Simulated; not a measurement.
# ScHO2: a test of stability by relaxation

Aim: for ScHO2, relax the cell and disturb the structure and relax it again.

Method: DFT LDA, scalar-relativistic, plane waves, PAW.

## (1) The system as given

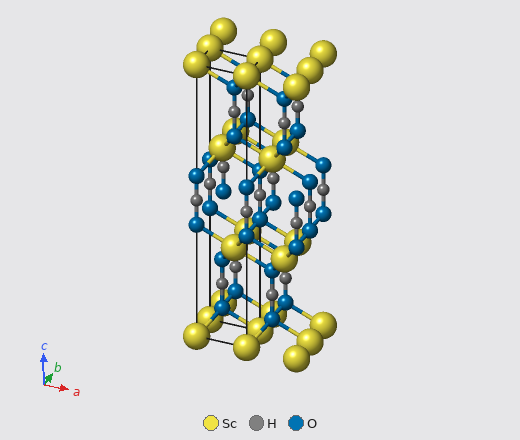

Start, viewed slightly off an axis; scandium yellow, hydrogen grey, oxygen blue. 2×2×1 cells are drawn. Atoms on the faces are drawn again on the opposite ones. The cell drawn here is the conventional one.

Structure file:

```cif
data_structure
_symmetry_space_group_name_H-M 'P 1'
_symmetry_Int_Tables_number 1
_cell_length_a 4.9004
_cell_length_b 4.9004
_cell_length_c 4.9004
_cell_angle_alpha 38.524
_cell_angle_beta 38.524
_cell_angle_gamma 38.524
_cell_volume 41.02
loop_
_atom_site_label
_atom_site_type_symbol
_atom_site_fract_x
_atom_site_fract_y
_atom_site_fract_z
_atom_site_occupancy
Sc1 Sc 0.00000 0.00000 0.00000 1
H1 H 0.50000 0.50000 0.50000 1
O1 O 0.58970 0.58970 0.58970 1
O2 O 0.41030 0.41030 0.41030 1
```

The structure comes from the Materials Project (structure only).

## (2) Probe: one point at the start

Contents of input.yaml:

```yaml
crystal:
  lattice:
    - [1.6165890435, 0.9333381194, 4.5309241552]
    - [-1.6165890435, 0.9333381194, 4.5309241552]
    - [0.0, -1.8666762389, 4.5309241552]
  atoms:
    - { symbol: Sc, position: [0.0, 0.0, 0.0] }
    - { symbol: H, position: [0.5, 0.5, 0.5] }
    - { symbol: O, position: [0.589701, 0.589701, 0.589701] }
    - { symbol: O, position: [0.410299, 0.410299, 0.410299] }
basis:
  ecutwfc: 420
kpoints:
  mp_grid: { grid: [6, 6, 6] }
hamiltonian:
  xc: lda
scf:
  occupations: { method: gaussian, width: 0.1 }
output:
  forces: true
  stress: true
  eigenvalues: true
```

On the command line:

```console
$ dft run input.yaml --threads 1 --pin off --max-ram 2560MiB --backend cpu --events-out ev --progress --plain --runs-dir out
```

The log of the run (excerpt; [...] marks lines left out):

```text
[...]
SCF converged after 6 iterations
Free energy (F): -3220.780412 eV
[...]
E sigma→0 (E₀):  -3220.780412 eV
Fermi energy:    7.451932 eV
[...]
--- Forces (eV/Å), atoms counted from 1 ---
  atom   1  Sc    -0.00000000     0.00000000     0.00000000
  atom   2  H      0.00000000     0.00000000     0.00000000
  atom   3  O      0.00000000    -0.00000000     0.42146879
  atom   4  O      0.00000000     0.00000000    -0.42146879
[...]
--- Stress (GPa, compression-positive) ---
       -9.893376       0.000000       0.000000
        0.000000      -9.893376      -0.000000
        0.000000      -0.000000      -9.130846
  P = ⅓ Tr σ = -9.6392 GPa (-96.392 kbar)
--- Band table (eV; the first three rows and the last of 32) ---
  k-point 0: bands = ["-41.3007", "-20.3415", "-20.0096", "-20.0096", "-11.7556", "-9.4940", "-0.8535", "3.2945", "3.2945", "4.9817", "4.9817", "5.3853", "10.0304", "10.2452", "10.2452", "11.5002"]
[...]
```

Run time: 1.4 s. Hardware: 1 thread of Arm Neoverse V1, shared host; peak memory 0.29 GiB.

From the probe: pressure -9.6 GPa, largest force 0.42 eV/Å, gap on this mesh 3.91 eV. With stress or forces this large, a rough relaxation on a coarse mesh goes ahead of the careful one.

## (3) Rough relaxation on the coarse mesh

Changes to input.yaml since step 2:

```diff
@@ -22 +22,6 @@
   eigenvalues: true
+relax:
+  adjacent_minimum: "off"
+  f_tol: 0.05
+  max_steps: 80
+  cell: { stress_tol: 0.5 }
```

On the command line:

```console
$ dft run input.yaml --threads 1 --pin off --max-ram 2560MiB --backend cpu --events-out ev --progress --plain --runs-dir out
```

The log of the run:

```text
Warning: RAYON_NUM_THREADS=1 ignored (pool sized by the plan → 1); use --threads N
basis.fft_grid_basis auto: the FFT boxes are laid along the combinations [[1, 0, -1], [0, 1, -1], [0, 0, 1]] of the cell's own vectors, 3.233, 3.233 and 4.900 Å long. The dense box has 24×24×36 points. Along the cell's own vectors, as sized, it would have 36×36×36, 2.25 times as many. Of the 12 symmetry operations that the crystal satisfies within crystal.symmetry.tolerance (time reversal apart; of a slab, those that keep its plane) the dense box along the cell's own vectors carries 12, and the one as laid loses 8 of those. basis.fft_grid_basis: typed keeps the cell's own vectors: state it where this run's energies or levels are differenced outside the engine with another run's, or held beside a run that keeps those vectors.
Engine: dft, aarch64-unknown-linux-gnu
Pseudopotentials: kind: paw
Pseudopotential: Sc, paw, valence charge 11, recommended cutoff 420 eV (normal), Sc.paw
Pseudopotential: H, paw, valence charge 1, recommended cutoff 420 eV (normal), H.paw
Pseudopotential: O, paw, valence charge 6, recommended cutoff 420 eV (normal), O.paw
Functional definition: SPW92
  exchange = slater_x
  correlation = pw_c
Crystal: 4 atoms, lattice volume = 41.018 Å³
Basis set: ecut = 420 eV, 831 PW (Γ), FFT grids on a1−a3, a2−a3, a3
Bands: 16, of which v1, the nominal top of the filled ones, is band 12 counted from 1 (11 counted from 0)
Symmetry: 12 space group operations
Space group: R-3m (ITA 166), of the structure as read, at distance tolerance 3.4e-5 Å
k-points: 32 of 216
Non-local potential: Sc, projectors of the file, l = 0: 3, l = 1: 2, l = 2: 3, l = 3: 1
Non-local potential: H, projectors of the file, l = 0: 2, l = 1: 1
Non-local potential: O, projectors of the file, l = 0: 2, l = 1: 2, l = 2: 1
PAW form: soft (Blöchl's): semilocal exchange-correlation on the pseudo side does not see the compensation charge
PAW frozen core: Sc, regenerated for the run's functional, and the local potential with it (the file was generated under x = pbe(κ = 0.804, μ = 0.2195149727645171), c = pbe(β = 0.06672455060314922))
PAW frozen core: O, regenerated for the run's functional, and the local potential with it (the file was generated under x = pbe(κ = 0.804, μ = 0.2195149727645171), c = pbe(β = 0.06672455060314922))
PAW one-centre angular grid: Sc, 590 points (default); XC on 64 Gauss nodes
PAW one-centre angular grid: H, 110 points (default); XC on 64 Gauss nodes
PAW one-centre angular grid: O, 110 points (default); XC on 64 Gauss nodes
Initial density: superposition of atomic densities (neutral atoms: chi_scale 0, normalization atom), corrected by the library's trained network
Initial wavefunctions: pseudopotential atomic-orbital guess
Functional: x = slater, c = lda
SCF iter   1: F=—  HF=-3220.810018 eV  |F-HF|=—  |Δ(HF+E_count)|=         —  Δρ=1.70e-2  dr2=1.22e-1  ethr=1.77e-3  ⟨swp⟩=4.2  Hψ=2293  notcnv=0
preconditioner: auto → none  [insulator: Δε(μ)=3.662 eV  Ē_g=16.614 eV  σ=0.100 eV  W_gap=1.00  n_scr=14 (ndim 8)  ℏωp=27.2 eV  f_vac=0.103  D(μ)=0.00/eV (n_scr^D=0)  ε∞_Penn≈3.7]
SCF iter   2: F=—  HF=-3220.800818 eV  |F-HF|=—  |Δ(HF+E_count)|=   9.20e-3  Δρ=1.53e-2  dr2=8.03e-2  ethr=5.07e-4  ⟨swp⟩=2.1  Hψ=1115  notcnv=0
SCF iter   3: F=—  HF=-3220.780907 eV  |F-HF|=—  |Δ(HF+E_count)|=   1.99e-2  Δρ=2.65e-3  dr2=1.91e-3  ethr=3.35e-4  ⟨swp⟩=2.0  Hψ=831  notcnv=0
SCF iter   4: F=—  HF=-3220.780421 eV  |F-HF|=—  |Δ(HF+E_count)|=   4.86e-4  Δρ=4.83e-4  dr2=5.10e-5  ethr=7.95e-6  ⟨swp⟩=2.8  Hψ=902  notcnv=0
SCF iter   5: F=—  HF=-3220.780412 eV  |F-HF|=—  |Δ(HF+E_count)|=   9.69e-6  Δρ=1.02e-4  dr2=1.77e-6  ethr=2.12e-7  ⟨swp⟩=2.0  Hψ=688  notcnv=0
SCF iter   6: F=-3220.780412 eV  HF=-3220.780412 eV  |F-HF|=1.65e-8  |Δ(HF+E_count)|=   3.96e-8  Δρ=2.42e-5  dr2=9.98e-8  ethr=4.17e-10  ⟨swp⟩=3.1  Hψ=2101  notcnv=0
SCF 1 converged in 6 iterations: F = -3220.780412 eV  dr2 = 9.98e-8
relax step   1: F+E_penalty+E_count = -3220.78041152 eV  Δ(F+E_penalty+E_count) = +0.000e0 eV  max|allowed force component| = 4.215e-1 eV/Å  Δτ_max = 0.0000 Å  P = -9.639 GPa  Ω = 41.018 Å³  (6 SCF iters, dr2 threshold 1.00e-7 eV, accepted)
Crystal: 4 atoms, lattice volume = 38.970 Å³
Basis set: ecut = 420 eV, 747 PW (Γ), FFT grids on a1−a3, a2−a3, a3
Initial density: handed on by an earlier stage of this run
Initial wavefunctions: those handed on with the density
iter 1 solved again at ethr=1.15e-4 eV; its pass at ethr=3.10e-3 eV (dr2=2.75e-2 eV) is discarded
SCF iter   1: F=—  HF=-3220.876800 eV  |F-HF|=—  |Δ(HF+E_count)|=         —  Δρ=6.46e-3  dr2=2.78e-2  ethr=1.15e-4  ⟨swp⟩=1.0  Hψ=3394  notcnv=0
preconditioner: auto → none  [insulator: Δε(μ)=4.052 eV  Ē_g=17.035 eV  σ=0.100 eV  W_gap=1.00  n_scr=14 (ndim 8)  ℏωp=27.9 eV  f_vac=0.067  D(μ)=0.00/eV (n_scr^D=0)  ε∞_Penn≈3.7]
SCF iter   2: F=—  HF=-3220.866562 eV  |F-HF|=—  |Δ(HF+E_count)|=   1.02e-2  Δρ=1.80e-3  dr2=7.99e-4  ethr=1.15e-4  ⟨swp⟩=2.4  Hψ=906  notcnv=0
SCF iter   3: F=—  HF=-3220.866409 eV  |F-HF|=—  |Δ(HF+E_count)|=   1.53e-4  Δρ=6.63e-4  dr2=1.30e-4  ethr=3.33e-6  ⟨swp⟩=2.0  Hψ=698  notcnv=0
SCF iter   4: F=—  HF=-3220.866439 eV  |F-HF|=—  |Δ(HF+E_count)|=   2.98e-5  Δρ=6.51e-4  dr2=1.57e-4  ethr=5.40e-7  ⟨swp⟩=2.2  Hψ=800  notcnv=0
SCF iter   5: F=—  HF=-3220.866401 eV  |F-HF|=—  |Δ(HF+E_count)|=   3.77e-5  Δρ=5.10e-5  dr2=5.28e-7  ethr=5.40e-7  ⟨swp⟩=2.0  Hψ=703  notcnv=0
SCF iter   6: F=-3220.866401 eV  HF=-3220.866401 eV  |F-HF|=1.31e-8  |Δ(HF+E_count)|=   2.13e-7  Δρ=1.55e-5  dr2=3.83e-8  ethr=1.67e-9  ⟨swp⟩=5.2  Hψ=2176  notcnv=0
SCF 2 converged in 6 iterations: F = -3220.866401 eV  dr2 = 3.83e-8
relax step   2: F+E_penalty+E_count = -3220.86640148 eV  Δ(F+E_penalty+E_count) = -8.599e-2 eV  max|allowed force component| = 6.248e-3 eV/Å  Δτ_max = 0.0068 Å  P = -1.321 GPa  Ω = 38.970 Å³  energy of the carried Pulay correction = +1.047e-2 eV  (6 SCF iters, dr2 threshold 4.00e-7 eV, accepted)
Crystal: 4 atoms, lattice volume = 38.687 Å³
Basis set: ecut = 420 eV, 723 PW (Γ), FFT grids on a1−a3, a2−a3, a3
iter 1 solved again at ethr=2.99e-6 eV; its pass at ethr=3.10e-3 eV (dr2=7.16e-4 eV) is discarded
SCF iter   1: F=—  HF=-3220.869338 eV  |F-HF|=—  |Δ(HF+E_count)|=         —  Δρ=1.13e-3  dr2=6.70e-4  ethr=2.99e-6  ⟨swp⟩=2.3  Hψ=3340  notcnv=0
preconditioner: auto → none  [insulator: Δε(μ)=4.091 eV  Ē_g=17.101 eV  σ=0.100 eV  W_gap=1.00  n_scr=14 (ndim 8)  ℏωp=28.0 eV  f_vac=0.078  D(μ)=0.00/eV (n_scr^D=0)  ε∞_Penn≈3.7]
SCF iter   2: F=—  HF=-3220.869113 eV  |F-HF|=—  |Δ(HF+E_count)|=   2.25e-4  Δρ=4.71e-4  dr2=5.47e-5  ethr=2.79e-6  ⟨swp⟩=2.0  Hψ=764  notcnv=0
SCF iter   3: F=—  HF=-3220.869101 eV  |F-HF|=—  |Δ(HF+E_count)|=   1.13e-5  Δρ=2.10e-4  dr2=1.69e-5  ethr=2.28e-7  ⟨swp⟩=2.0  Hψ=764  notcnv=0
SCF iter   4: F=—  HF=-3220.869098 eV  |F-HF|=—  |Δ(HF+E_count)|=   3.40e-6  Δρ=6.48e-5  dr2=1.41e-6  ethr=7.05e-8  ⟨swp⟩=2.1  Hψ=691  notcnv=0
SCF iter   5: F=-3220.869098 eV  HF=-3220.869098 eV  |F-HF|=1.46e-8  |Δ(HF+E_count)|=   8.33e-8  Δρ=2.27e-5  dr2=1.71e-7  ethr=1.67e-9  ⟨swp⟩=4.9  Hψ=2050  notcnv=0
SCF 3 converged in 5 iterations: F = -3220.869098 eV  dr2 = 1.71e-7
relax step   3: F+E_penalty+E_count = -3220.86909800 eV  Δ(F+E_penalty+E_count) = -2.697e-3 eV  max|allowed force component| = 3.061e-2 eV/Å  Δτ_max = 0.0014 Å  P = +0.076 GPa  Ω = 38.687 Å³  energy of the carried Pulay correction = +1.196e-2 eV  (5 SCF iters, dr2 threshold 4.00e-7 eV, accepted)
Initial wavefunctions: pseudopotential atomic-orbital guess (no wavefunctions were taken with the density)
iter 1 solved again at ethr=7.31e-8 eV; its pass at ethr=3.10e-3 eV (dr2=1.75e-5 eV) is discarded
SCF iter   1: F=—  HF=-3220.859808 eV  |F-HF|=—  |Δ(HF+E_count)|=         —  Δρ=5.17e-4  dr2=1.53e-5  ethr=7.31e-8  ⟨swp⟩=3.3  Hψ=3660  notcnv=0
preconditioner: auto → none  [insulator: Δε(μ)=4.088 eV  Ē_g=17.102 eV  σ=0.100 eV  W_gap=1.00  n_scr=14 (ndim 8)  ℏωp=28.0 eV  f_vac=0.081  D(μ)=0.00/eV (n_scr^D=0)  ε∞_Penn≈3.7]
SCF iter   2: F=—  HF=-3220.859807 eV  |F-HF|=—  |Δ(HF+E_count)|=   6.37e-7  Δρ=2.50e-4  dr2=8.31e-6  ethr=6.39e-8  ⟨swp⟩=2.0  Hψ=767  notcnv=0
SCF iter   3: F=—  HF=-3220.859807 eV  |F-HF|=—  |Δ(HF+E_count)|=   3.04e-7  Δρ=1.50e-4  dr2=3.73e-6  ethr=3.46e-8  ⟨swp⟩=2.0  Hψ=746  notcnv=0
SCF iter   4: F=—  HF=-3220.859807 eV  |F-HF|=—  |Δ(HF+E_count)|=   6.77e-7  Δρ=1.42e-5  dr2=1.96e-8  ethr=1.56e-8  ⟨swp⟩=2.1  Hψ=723  notcnv=0
SCF iter   5: F=-3220.859807 eV  HF=-3220.859807 eV  |F-HF|=4.44e-10  |Δ(HF+E_count)|=   6.20e-9  Δρ=4.55e-6  dr2=1.91e-9  ethr=1.67e-11  ⟨swp⟩=4.5  Hψ=1689  notcnv=0
SCF 4 converged in 5 iterations: F = -3220.859807 eV  dr2 = 1.91e-9
relax step   4: F+E_penalty+E_count = -3220.85980675 eV  Δ(F+E_penalty+E_count) = +9.291e-3 eV  max|allowed force component| = 2.958e-2 eV/Å  Δτ_max = 0.0000 Å  P = -0.321 GPa  Ω = 38.687 Å³  stress off target by 3.80e-1 GPa  SCF on the basis re-selected at this cell (its energy is not comparable with the rows above)  (5 SCF iters)
basis re-selected at this cell: Δ(F+E_penalty+E_count) = +9.291e-3 eV, ΔP = -0.397 GPa vs the last step (what re-selecting the basis moved, of the pressure what is left beyond the Pulay correction that the steps carried, after the strain that the cell walked since its last selection, with what the two solves' SCF thresholds leave and, on support functions, any second-order correction that the steps lacked; it is no measure of the basis error at this ecutwfc). This SCF's stress stands 3.80e-1 GPa from its target on what of the cell is left free (relax.cell.stress_tol is 5.00e-1 GPa) and its largest allowed force component is 2.96e-2 eV/Å (relax.f_tol is 5.00e-2 eV/Å): within both
SCF converged after 5 iterations
Free energy (F): -3220.859807 eV
Harris-Foulkes:  -3220.859807 eV  (|F-HF|=4.44e-10)
Internal energy: -3220.859807 eV  (E = F + TS)
E sigma→0 (E₀):  -3220.859807 eV
Fermi energy:    8.209552 eV
--- Per-component energies (eV) ---
  E_band       = -190.755261
  E_kinetic    = 627.975183
  E_local      = -1670.636378  (includes V_loc(G=0)·N_el)
  E_nonlocal   = 183.220570
  E_hartree    = 594.128350
  E_xc         = -259.605995
  E_vxc        = -330.041205  (∫ρ·V_xc dr)
  E_paw        = -1203.814995  (= ΣΔE_a)
  E_vpaw       = -189.534253  (= ΣTr[D̂ρ^β])
  E_aug_tail   = 0.004295  (compensation charges beyond the density's cutoff)
  E_ewald      = -1492.629603
  E_core_change = 0.498766  (= ΣΔE_core)
  E_smearing   = -0.000000  (= −TS)
  E_closure    = 0.000000  (closes the sum)
  Σ components = -3220.859807   (vs F -3220.859807, Δ=0.00e0)
--- Forces (eV/Å), atoms counted from 1 ---
  atom   1  Sc     0.00000000     0.00000000     0.00000000
  atom   2  H     -0.00000000     0.00000000     0.00000000
  atom   3  O      0.00000000     0.00000000    -0.02958484
  atom   4  O      0.00000000    -0.00000000     0.02958484
  max |Σ_I F_I| component: 1.85e-17 eV/Å
--- Stress (GPa, compression-positive) ---
       -0.292250       0.000000       0.000000
        0.000000      -0.292250       0.000000
        0.000000       0.000000      -0.379854
  P = ⅓ Tr σ = -0.3215 GPa (-3.215 kbar)
--- Band table (eV; the first three rows and the last of 32) ---
  k-point 0: bands = ["-40.3195", "-19.4288", "-19.0187", "-19.0187", "-11.3287", "-8.8330", "-0.4665", "3.7604", "3.7604", "5.6362", "5.6362", "6.0107", "10.9518", "11.1681", "11.1681", "12.5679"]
  k-point 1: bands = ["-40.2993", "-19.3818", "-19.2211", "-19.0513", "-11.0441", "-9.0136", "-0.1303", "3.6530", "3.9127", "4.6803", "5.4177", "6.1190", "10.9398", "11.3681", "11.5660", "13.3830"]
  k-point 2: bands = ["-40.2587", "-19.6069", "-19.2723", "-19.1157", "-10.4782", "-9.3819", "0.6208", "2.9189", "4.0325", "4.1054", "5.2920", "5.7807", "10.7259", "11.7797", "12.2024", "14.1143"]
  k-point 31: bands = ["-40.3192", "-19.4570", "-19.0187", "-19.0187", "-10.3383", "-10.1279", "1.5209", "3.4221", "3.4837", "3.4837", "6.0996", "6.0996", "11.2021", "11.2021", "12.1022", "13.3769"]
--- Relaxed structure (3 steps of the walk, 3 accepted, 1 SCFs on fresh bases) ---
  F+E_penalty+E_count = -3220.85980675 eV   max|allowed force component| = 2.958e-2 eV/Å   (the final SCF, on the basis selected at the relaxed cell)
  cell:  # Å, volume = 38.6869 Å³
    - [1.5830595319476628, 0.9139798468967938, 4.456346209097456]
    - [-1.5830595319476628, 0.9139798468967938, 4.456346209097456]
    - [-1.2206399774147793e-33, -1.827959693842765, 4.4563462090873704]
  atoms:
    - { symbol: Sc, position: [-1.9940784251702016e-20, -1.9940784251702016e-20, -1.9940784252224388e-20] }
    - { symbol: H, position: [0.49999999999999994, 0.49999999999999994, 0.49999999999999994] }
    - { symbol: O, position: [0.5903039462381275, 0.5903039462381275, 0.5903039462381277] }
    - { symbol: O, position: [0.40969605376187246, 0.40969605376187246, 0.4096960537618724] }
```

It took 6.1 s on 1 thread of Arm Neoverse V1, shared host; peak memory 0.31 GiB.

The steps of the relaxation:

```
step  energy from step 1 (eV/cell)  largest force component (eV/Å)  pressure (GPa)  volume (Å³)
   1                        0.0000                          0.4215           -9.64        41.02
   2                       -0.0860                          0.0062           -1.32        38.97
   3                       -0.0887                          0.0306            0.08        38.69
   4                       -0.0794                          0.0296           -0.32        38.69
```

Step 1 is the start. Step 4 repeats the geometry before it on a plane-wave basis chosen anew for that cell, so its energy need not be comparable with the rows above.

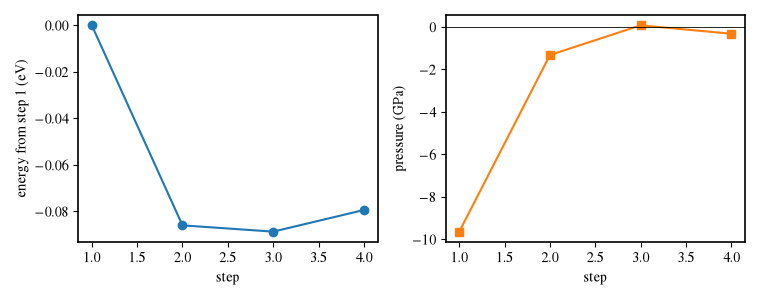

Energy and pressure along the relaxation.

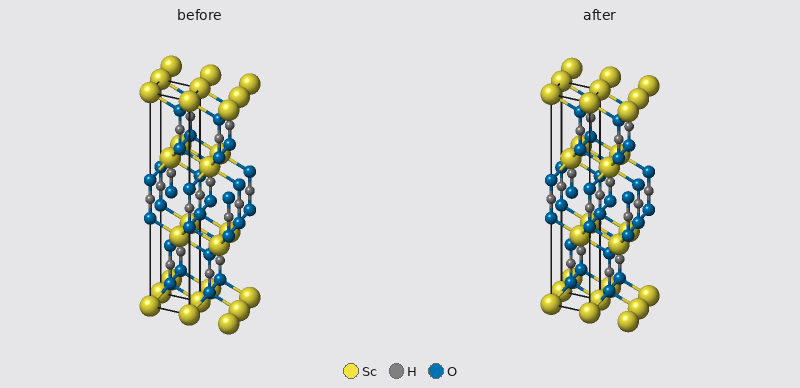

Before and after, at one scale.

Lengths and angles in the start's conventional setting:

|  | before | after | change |
| --- | --- | --- | --- |
| a (Å) | 3.233 | 3.166 | -2.1 % |
| b (Å) | 3.233 | 3.166 | -2.1 % |
| c (Å) | 13.593 | 13.369 | -1.6 % |
| volume (Å³/atom) | 10.25 | 9.67 | -5.7 % |
| shortest distance (Å) | 1.219 | 1.207 | -1.0 % |
| space group (0.01 Å) | R-3m | R-3m | same |

The run keeps the 12 symmetry operations of the start, so it could not have lowered the symmetry.

(Part 1 of 3 ends here.)
